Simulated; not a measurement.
# The substitutional impurity B_Li in LiLaO2 (P2_1/c) at charge +2

How does the lattice of LiLaO2 (P2_1/c) respond to B_Li at charge +2, and which states lie at the filling edge? The model is a cell of 64 host atoms with 1 Li taken out and 1 B put in.

Main program and level: unnamed code; plane-wave PAW DFT, PBEsol; relaxation and single points of a defect supercell at fixed charge in a uniform background.

## 1. Starting point

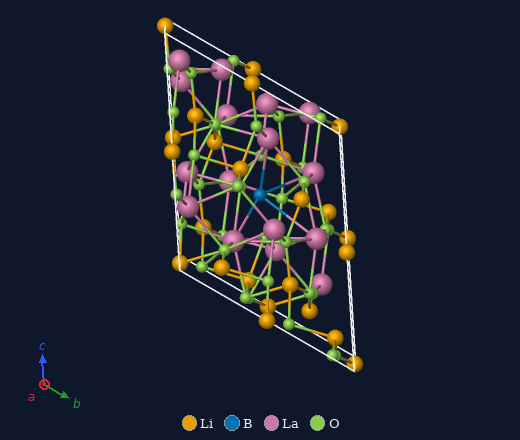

The cell as given, slightly off an axis (lithium orange, boron blue, lanthanum pink, oxygen green). Bonds to atoms that aren't drawn are left out. Some periodic images of atoms are drawn too.

The cell holds 64 atoms: 15 Li, 1 B, 16 La and 32 O. Its edges and angles: a = 10.981 Å, b = 9.563 Å, c = 10.981 Å, α = 111.2°, β = 111.8°, γ = 111.1°. It derives from LiLaO2 (space group P2_1/c). Nearest the centre at fractional (0.664, 0.676, 0.653): B12 at 0.00 Å, O52 at 1.91 Å, O56 at 1.99 Å, O44 at 2.13 Å, O40 at 2.13 Å, La32 at 2.75 Å, O57 at 2.87 Å, La28 at 2.95 Å. The cell carries charge +2.

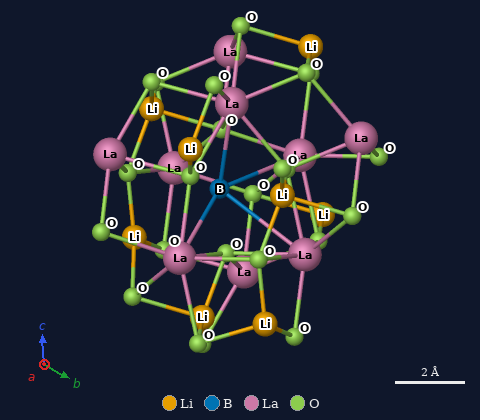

The atoms within 5 Å of the centre.

Screening for the image-charge correction: ε∞ = (4.50, 4.58, 4.51), ε0 = principal values (19.87, 20.07, 24.42), from a response run on this crystal (DFPT, PBEsol) at that run's own cell.

The cell's shortest repeat is 9.6 Å.

## 2. Relaxation, PBEsol

Each atom starts 0.05 Å or so off its site in a random direction. Forces are taken at one point at (¼, ¼, ¼). The cell holds 2 electrons fewer than the neutral one, with a uniform background that keeps it neutral on the whole.

The input, qp2.relax/input.yaml:

```yaml
crystal:
  lattice:
    - [-7.10172383, 6.15869257, 5.67639954]
    - [4.55785073, -6.15869257, 5.72242795]
    - [7.10172383, 6.15869257, -5.67639954]
  atoms:
    - { symbol: Li, position: [0.33570452, 0.3238903, 0.34722589] }
    - { symbol: Li, position: [0.33570452, 0.8238903, 0.84722589] }
    - { symbol: Li, position: [0.83570452, 0.3238903, 0.84722589] }
    - { symbol: Li, position: [0.83570452, 0.8238903, 0.34722589] }
    - { symbol: Li, position: [0.02333559, 0.4261097, 0.26181421] }
    - { symbol: Li, position: [0.02333559, 0.9261097, 0.76181421] }
    - { symbol: Li, position: [0.52333559, 0.4261097, 0.76181421] }
    - { symbol: Li, position: [0.52333559, 0.9261097, 0.26181421] }
    - { symbol: Li, position: [0.16429548, 0.1761097, 0.65277411] }
    - { symbol: Li, position: [0.16429548, 0.6761097, 0.15277411] }
    - { symbol: Li, position: [0.66429548, 0.1761097, 0.15277411] }
    - { symbol: Li, position: [0.66429548, 0.6761097, 0.65277411] }
    - { symbol: Li, position: [0.47666441, 0.0738903, 0.73818579] }
    - { symbol: Li, position: [0.47666441, 0.5738903, 0.23818579] }
    - { symbol: Li, position: [0.97666441, 0.0738903, 0.23818579] }
    - { symbol: Li, position: [0.97666441, 0.5738903, 0.73818579] }
    - { symbol: La, position: [0.31346854, 0.49787746, 0.61403179] }
    - { symbol: La, position: [0.31346854, 0.99787746, 0.11403179] }
    - { symbol: La, position: [0.81346854, 0.49787746, 0.11403179] }
    - { symbol: La, position: [0.81346854, 0.99787746, 0.61403179] }
    - { symbol: La, position: [0.11615433, 0.25212254, 0.06559107] }
    - { symbol: La, position: [0.11615433, 0.75212254, 0.56559107] }
    - { symbol: La, position: [0.61615433, 0.25212254, 0.56559107] }
    - { symbol: La, position: [0.61615433, 0.75212254, 0.06559107] }
    - { symbol: La, position: [0.18653146, 0.00212254, 0.38596821] }
    - { symbol: La, position: [0.18653146, 0.50212254, 0.88596821] }
    - { symbol: La, position: [0.68653146, 0.00212254, 0.88596821] }
    - { symbol: La, position: [0.68653146, 0.50212254, 0.38596821] }
    - { symbol: La, position: [0.38384567, 0.24787746, 0.93440893] }
    - { symbol: La, position: [0.38384567, 0.74787746, 0.43440893] }
    - { symbol: La, position: [0.88384567, 0.24787746, 0.43440893] }
    - { symbol: La, position: [0.88384567, 0.74787746, 0.93440893] }
    - { symbol: O, position: [0.12729314, 0.05250471, 0.16469353] }
    - { symbol: O, position: [0.12729314, 0.55250471, 0.66469353] }
    - { symbol: O, position: [0.62729314, 0.05250471, 0.66469353] }
    - { symbol: O, position: [0.62729314, 0.55250471, 0.16469353] }
    - { symbol: O, position: [0.11218881, 0.19749529, 0.82478842] }
    - { symbol: O, position: [0.11218881, 0.69749529, 0.32478842] }
    - { symbol: O, position: [0.61218881, 0.19749529, 0.32478842] }
    - { symbol: O, position: [0.61218881, 0.69749529, 0.82478842] }
    - { symbol: O, position: [0.37270686, 0.44749529, 0.83530647] }
    - { symbol: O, position: [0.37270686, 0.94749529, 0.33530647] }
    - { symbol: O, position: [0.87270686, 0.44749529, 0.33530647] }
    - { symbol: O, position: [0.87270686, 0.94749529, 0.83530647] }
    - { symbol: O, position: [0.38781119, 0.30250471, 0.17521158] }
    - { symbol: O, position: [0.38781119, 0.80250471, 0.67521158] }
    - { symbol: O, position: [0.88781119, 0.30250471, 0.67521158] }
    - { symbol: O, position: [0.88781119, 0.80250471, 0.17521158] }
    - { symbol: O, position: [0.08328271, 0.18499896, 0.47130777] }
    - { symbol: O, position: [0.08328271, 0.68499896, 0.97130777] }
    - { symbol: O, position: [0.58328271, 0.18499896, 0.97130777] }
    - { symbol: O, position: [0.58328271, 0.68499896, 0.47130777] }
    - { symbol: O, position: [0.28630881, 0.06500104, 0.64828375] }
    - { symbol: O, position: [0.28630881, 0.56500104, 0.14828375] }
    - { symbol: O, position: [0.78630881, 0.06500104, 0.14828375] }
    - { symbol: O, position: [0.78630881, 0.56500104, 0.64828375] }
    - { symbol: O, position: [0.41671729, 0.31500104, 0.52869223] }
    - { symbol: O, position: [0.41671729, 0.81500104, 0.02869223] }
    - { symbol: O, position: [0.91671729, 0.31500104, 0.02869223] }
    - { symbol: O, position: [0.91671729, 0.81500104, 0.52869223] }
    - { symbol: O, position: [0.21369119, 0.43499896, 0.35171625] }
    - { symbol: O, position: [0.21369119, 0.93499896, 0.85171625] }
    - { symbol: O, position: [0.71369119, 0.43499896, 0.85171625] }
    - { symbol: O, position: [0.71369119, 0.93499896, 0.35171625] }
  supercell: [1, 1, 1]
  defects: [{ substitution: { at: 11, symbol: B } }]
total_charge: 2
basis:
  ecutwfc: 420
  xc_grid: 2
hamiltonian:
  xc: pbesol
kpoints:
  mp_grid: { grid: [1, 1, 1], shift: [0.25, 0.25, 0.25] }
scf:
  occupations: { method: fixed }
  max_iter: 60
output:
  forces: true
  charged_corrections:
    epsilon: [4.5, 4.58, 4.51]
    static_epsilon: [[20.94, 0.0, 1.74], [0.0, 19.87, 0.0], [1.74, 0.0, 23.55]]
relax:
  f_tol: 0.02
  max_steps: 80
  random_displacement: { amplitude: 0.05, seed: 1047 }
checkpoint:
  write: "../qp2.relax.run"
  compress: false
  write_wavefunctions: true
  write_every: 100000
```

Started as:

```bash
$ dft run input.yaml --threads 4 --pin off --max-ram 7536MiB --backend cpu --events-out ev --progress --plain --runs-dir out
```

Numbers of over 12 decimals in the logs are rounded to 6 here.

Output:

```text
[... repeated set-up lines and file paths are left out, and long positions are rounded to six places ...]
Engine: dft, aarch64-unknown-linux-gnu
Pseudopotentials: kind: paw
Pseudopotential: Li, paw, valence charge 3, recommended cutoff 420 eV (normal), Li.paw
Pseudopotential: B, paw, valence charge 3, recommended cutoff 420 eV (normal), B.paw
Pseudopotential: La, paw, valence charge 11, recommended cutoff 420 eV (normal), La.paw
Pseudopotential: O, paw, valence charge 6, recommended cutoff 420 eV (normal), O.paw
Functional definition: PBEsol
  exchange = pbesol_x
  correlation = pbesol_c
Crystal: 64 atoms, lattice volume = 819.245 Å³
Basis set: ecut = 420 eV, 16015 PW (Γ), exchange–correlation on 150×128×150 points (8 copies of the dense FFT grid, shifted against one another)
Bands: 271, of which v1, the nominal top of the filled ones, is band 207 counted from 1 (206 counted from 0)
Symmetry: 1 space group operations
k-points: 1
Non-local potential: Li, projectors of the file, l = 0: 3, l = 1: 2, l = 2: 1
Non-local potential: B, projectors of the file, l = 0: 2, l = 1: 2, l = 2: 1
Non-local potential: La, projectors of the file, l = 0: 3, l = 1: 2, l = 2: 2, l = 3: 3
Non-local potential: O, projectors of the file, l = 0: 2, l = 1: 2, l = 2: 1
PAW form: soft (Blöchl's): semilocal exchange-correlation on the pseudo side does not see the compensation charge
PAW frozen core: B, regenerated for the run's functional, and the local potential with it (the file was generated under x = pbe(κ = 0.804, μ = 0.219515), c = pbe(β = 0.066725))
PAW frozen core: La, regenerated for the run's functional, and the local potential with it (the file was generated under x = pbe(κ = 0.804, μ = 0.219515), c = pbe(β = 0.066725))
PAW frozen core: O, regenerated for the run's functional, and the local potential with it (the file was generated under x = pbe(κ = 0.804, μ = 0.219515), c = pbe(β = 0.066725))
PAW one-centre angular grid: Li, 110 points (default); XC on 64 Gauss nodes
PAW one-centre angular grid: B, 110 points (default); XC on 64 Gauss nodes
PAW one-centre angular grid: La, 590 points (default); XC on 64 Gauss nodes
PAW one-centre angular grid: O, 110 points (default); XC on 64 Gauss nodes
Initial density: superposition of atomic densities (neutral atoms scaled as one to the charged cell's electrons: chi_scale 0, normalization atom), corrected by the library's trained network
Initial wavefunctions: pseudopotential atomic-orbital guess
Functional: x = pbesol(κ = 0.804, μ = 0.123457), c = pbesol(β = 0.046)
SCF iter   1: F=—  HF=-119841.212571 eV  |F-HF|=—  |Δ(HF+E_count)|=         —  Δρ=1.35e-2  dr2=3.94e0  ethr=1.77e-3  ⟨swp⟩=4.0  Hψ=794  notcnv=0  defer=59
preconditioner: auto → Resta (q_TF=auto, 2.435 Å⁻¹)  ε∞=5.0  [insulator: Δε(μ)=2.259 eV  Ē_g=12.116 eV  n_scr=198 (ndim 8)  ℏωp=24.3 eV  f_vac=0.000  ε∞_Penn≈5.0]
SCF iter   2: F=—  HF=-119840.338819 eV  |F-HF|=—  |Δ(HF+E_count)|=   8.74e-1  Δρ=6.40e-3  dr2=7.24e-1  ethr=9.51e-4  ⟨swp⟩=4.0  Hψ=385  notcnv=0  defer=62
SCF iter   3: F=—  HF=-119840.181370 eV  |F-HF|=—  |Δ(HF+E_count)|=   1.57e-1  Δρ=4.42e-3  dr2=1.77e-1  ethr=1.75e-4  ⟨swp⟩=5.0  Hψ=465  notcnv=0  defer=62
SCF iter   4: F=—  HF=-119840.148493 eV  |F-HF|=—  |Δ(HF+E_count)|=   3.29e-2  Δρ=1.73e-3  dr2=2.12e-2  ethr=4.28e-5  ⟨swp⟩=3.0  Hψ=459  notcnv=0  defer=62
SCF iter   5: F=—  HF=-119840.145245 eV  |F-HF|=—  |Δ(HF+E_count)|=   3.25e-3  Δρ=1.19e-3  dr2=1.28e-2  ethr=5.12e-6  ⟨swp⟩=3.0  Hψ=395  notcnv=0  defer=62
SCF iter   6: F=—  HF=-119840.143009 eV  |F-HF|=—  |Δ(HF+E_count)|=   2.24e-3  Δρ=2.65e-4  dr2=7.21e-4  ethr=3.10e-6  ⟨swp⟩=3.0  Hψ=399  notcnv=0  defer=62
SCF iter   7: F=—  HF=-119840.143031 eV  |F-HF|=—  |Δ(HF+E_count)|=   2.25e-5  Δρ=1.46e-4  dr2=2.79e-4  ethr=1.74e-7  ⟨swp⟩=3.0  Hψ=479  notcnv=0  defer=62
SCF iter   8: F=—  HF=-119840.142994 eV  |F-HF|=—  |Δ(HF+E_count)|=   3.75e-5  Δρ=6.25e-5  dr2=5.03e-5  ethr=6.75e-8  ⟨swp⟩=2.0  Hψ=375  notcnv=0  defer=62
SCF iter   9: F=-119840.142987 eV  HF=-119840.142986 eV  |F-HF|=1.34e-7  |Δ(HF+E_count)|=   7.42e-6  Δρ=1.61e-5  dr2=2.04e-6  ethr=2.42e-9  ⟨swp⟩=3.0  Hψ=1023  notcnv=0
SCF 1 converged in 9 iterations: F = -119840.142987 eV  dr2 = 2.04e-6
  greatest PAW one-centre occupation: 1.000 electrons in one spin orbital (limit 2), on the Li atom at site 5 (counted from 0), in its partial waves of l = 0
relax step   1: F+E_penalty+E_count = -119840.14298650 eV  Δ(F+E_penalty+E_count) = +0.000e0 eV  max|allowed force component| = 4.496e0 eV/Å  Δτ_max = 0.0000 Å  (9 SCF iters, dr2 threshold 1.00e-5 eV, accepted)
[...]
relax step   2: F+E_penalty+E_count = -119843.63120009 eV  Δ(F+E_penalty+E_count) = -3.488e0 eV  max|allowed force component| = 3.747e0 eV/Å  Δτ_max = 0.1949 Å  (7 SCF iters, dr2 threshold 1.00e-4 eV, accepted)
relax step   3: F+E_penalty+E_count = -119845.84746507 eV  Δ(F+E_penalty+E_count) = -2.216e0 eV  max|allowed force component| = 2.625e0 eV/Å  Δτ_max = 0.1957 Å  (6 SCF iters, dr2 threshold 1.00e-4 eV, accepted)
relax step   4: F+E_penalty+E_count = -119846.82433460 eV  Δ(F+E_penalty+E_count) = -9.769e-1 eV  max|allowed force component| = 1.201e0 eV/Å  Δτ_max = 0.1969 Å  (6 SCF iters, dr2 threshold 1.00e-4 eV, accepted)
[...]
relax step  21: F+E_penalty+E_count = -119847.72500588 eV  Δ(F+E_penalty+E_count) = -4.077e-3 eV  max|allowed force component| = 1.672e-1 eV/Å  Δτ_max = 0.0177 Å  (5 SCF iters, dr2 threshold 6.53e-5 eV, accepted)
relax step  22: F+E_penalty+E_count = -119847.72864734 eV  Δ(F+E_penalty+E_count) = -3.641e-3 eV  max|allowed force component| = 2.870e-2 eV/Å  Δτ_max = 0.0801 Å  (6 SCF iters, dr2 threshold 1.20e-5 eV, accepted)
relax step  23: F+E_penalty+E_count = -119847.73419422 eV  Δ(F+E_penalty+E_count) = -5.547e-3 eV  max|allowed force component| = 7.725e-2 eV/Å  Δτ_max = 0.1482 Å  (9 SCF iters, accepted)
relax step  24: F+E_penalty+E_count = -119847.74023723 eV  Δ(F+E_penalty+E_count) = -6.043e-3 eV  max|allowed force component| = 1.416e-1 eV/Å  Δτ_max = 0.1958 Å  (9 SCF iters, accepted)
relax step  25: F+E_penalty+E_count = -119847.74364038 eV  Δ(F+E_penalty+E_count) = -3.403e-3 eV  max|allowed force component| = 9.319e-2 eV/Å  Δτ_max = 0.0405 Å  (4 SCF iters, dr2 threshold 2.00e-5 eV, accepted)
relax step  26: F+E_penalty+E_count = -119847.74488209 eV  Δ(F+E_penalty+E_count) = -1.242e-3 eV  max|allowed force component| = 2.815e-2 eV/Å  Δτ_max = 0.0364 Å  (6 SCF iters, dr2 threshold 3.76e-6 eV, accepted)
relax step  27: F+E_penalty+E_count = -119847.74578984 eV  Δ(F+E_penalty+E_count) = -9.078e-4 eV  max|allowed force component| = 2.477e-2 eV/Å  Δτ_max = 0.0133 Å  (7 SCF iters, accepted)
relax step  28: F+E_penalty+E_count = -119847.74584068 eV  Δ(F+E_penalty+E_count) = -5.084e-5 eV  max|allowed force component| = 3.767e-2 eV/Å  Δτ_max = 0.0286 Å  (7 SCF iters, accepted)
relax step  29: F+E_penalty+E_count = -119847.74603468 eV  Δ(F+E_penalty+E_count) = -1.940e-4 eV  max|allowed force component| = 1.984e-2 eV/Å  Δτ_max = 0.0197 Å  (5 SCF iters, dr2 threshold 1.10e-6 eV, accepted)
[...]
relax step  30: F+E_penalty+E_count = -119847.74603518 eV  Δ(F+E_penalty+E_count) = -4.981e-7 eV  max|allowed force component| = 1.958e-2 eV/Å  Δτ_max = 0.0000 Å  (3 SCF iters, accepted)
NSCF: frozen V_eff on 1 k-points
the band table was solved once a step of the walk had ended and its energy, with any forces and stress, was formed, with the checks that follow a solve (1379 applications of the Hamiltonian). They found nothing against the state; [...]
SCF converged after 3 iterations
Free energy (F): -119847.746035 eV
Harris-Foulkes:  -119847.746035 eV  (|F-HF|=2.19e-8)
Internal energy: -119847.746035 eV  (E = F + TS)
E sigma→0 (E₀):  -119847.746035 eV
Fermi energy:    8.627399 eV
--- Per-component energies (eV) ---
  E_band       = -1217.251789
  E_kinetic    = 9072.591791
  E_local      = -16171.039030  (includes V_loc(G=0)·N_el)
  E_nonlocal   = 2624.100503
  E_hartree    = 5625.949517
  E_xc         = -4762.119071
  E_vxc        = -5626.720789  (∫ρ·V_xc dr)
  E_paw        = -90509.321130  (= ΣΔE_a)
  E_vpaw       = -2368.162375  (= ΣTr[D̂ρ^β])
  E_aug_tail   = 0.077516  (compensation charges beyond the density's cutoff)
  E_ewald      = -25731.842207
  E_core_change = 3.856075  (= ΣΔE_core)
  E_smearing   = -0.000000  (= −TS)
  E_closure    = -0.000000  (closes the sum)
  E_deformation_potential = 41.176295  (in the stress; not in F)
  Σ components = -119847.746035   (vs F -119847.746035, Δ=0.00e0)
--- Forces (eV/Å), atoms counted from 1 ---
  atom   1  Li    -0.00056908     0.00051172     0.00267862
  atom   2  Li    -0.00105592    -0.00174843     0.00136632
  [... 9 atoms left out ...]
  atom  12  B     -0.01748940    -0.01957650     0.01584337
  [... 14 atoms left out ...]
  atom  27  La    -0.00158628     0.00118474     0.00420186
  atom  28  La     0.01137854     0.00816513    -0.00020284
  [... 3 atoms left out ...]
  atom  32  La     0.00219394     0.00373065    -0.00414044
  [... 7 atoms left out ...]
  atom  40  O      0.00100407    -0.00007179    -0.00082272
  [... 3 atoms left out ...]
  atom  44  O      0.00803404     0.00667032    -0.00157853
  [... 7 atoms left out ...]
  atom  52  O      0.00220537     0.00508466    -0.00365668
  [... 3 atoms left out ...]
  atom  56  O      0.00403564     0.00510265    -0.00964909
  atom  57  O     -0.00158409     0.00091107    -0.00232384
  [... 7 atoms left out ...]
  max |Σ_I F_I| component: 3.20e-5 eV/Å
--- Charged-cell corrections in eV (Makov–Payne, q = +2.000 e, ε = [[20.940, 0.000, 1.740], [0.000, 19.870, 0.000], [1.740, 0.000, 23.550]]) ---
  F (periodic)     = -119847.746035  (uncorrected; the corrections below are reported, never added to it)
  E_corr1          = +0.413392  (monopole, q²α_M/2ε̄L, of the cell on which ε is isotropic)
  F Makov-Payne    = -119847.332643  (F + E_corr1; no measured alignment; for a localised charge, not one spread in a band: unchecked)
  no potential alignment in this run, which stands beside a crystal: run the host's input off dft write-host-input, and read the two finished runs by dft place-levels (neither reads a slab, a wire or a sheet, whose cell leaves a vacuum)
--- Band table (eV) ---
  k-point 0: bands = ["-34.4030", "-34.3223", "-33.9456", "-33.9022", [... 263 left out ...] "14.0782", "14.0842", "14.0905", "14.0931"]
--- Relaxed structure (30 steps of the walk, 29 accepted, 0 SCFs on fresh bases) ---
  F+E_penalty+E_count = -119847.74603518 eV   max|allowed force component| = 1.958e-2 eV/Å
  atoms:
    - { symbol: Li, position: [0.397029, 0.396437, 0.390296] }
    - { symbol: Li, position: [0.330410, 0.823111, 0.845714] }
    [... 9 atoms left out ...]
    - { symbol: B, position: [0.733860, 0.714815, 0.652342] }
    [... 14 atoms left out ...]
    - { symbol: La, position: [0.678048, -0.008349, 0.884722] }
    - { symbol: La, position: [0.686688, 0.485660, 0.362947] }
    [... 3 atoms left out ...]
    - { symbol: La, position: [0.872358, 0.735327, 0.940968] }
    [... 7 atoms left out ...]
    - { symbol: O, position: [0.608923, 0.697693, 0.838992] }
    [... 3 atoms left out ...]
    - { symbol: O, position: [0.843216, 0.894037, 0.791560] }
    [... 7 atoms left out ...]
    - { symbol: O, position: [0.604502, 0.671283, 0.518687] }
    [... 3 atoms left out ...]
    - { symbol: O, position: [0.773470, 0.589641, 0.646164] }
    - { symbol: O, position: [0.415446, 0.310913, 0.529620] }
    [... 7 atoms left out ...]
```

Wall time 4.6 min (4 threads of Arm Neoverse V2, shared host); peak memory 1.6 GiB; 17 min of CPU time.

[end of part 1 of 2]

[Logs are printed without paths, hosts, clocks, repeated set-up lines and the standing remarks that a program may print on its own settings, such as how far it seeks lower states.]

[Hosts, paths, dates, database ids (printed as entryN), source tags and the programs' standing remarks are cut or masked in the printed files.]

[A defect's name tells the site on which it was built; relaxed atoms can leave that site.]

[For some hosts the program warned that the k-mesh of the response run may be too coarse for force constants and the static dielectric constant; such warnings are not shown here.]
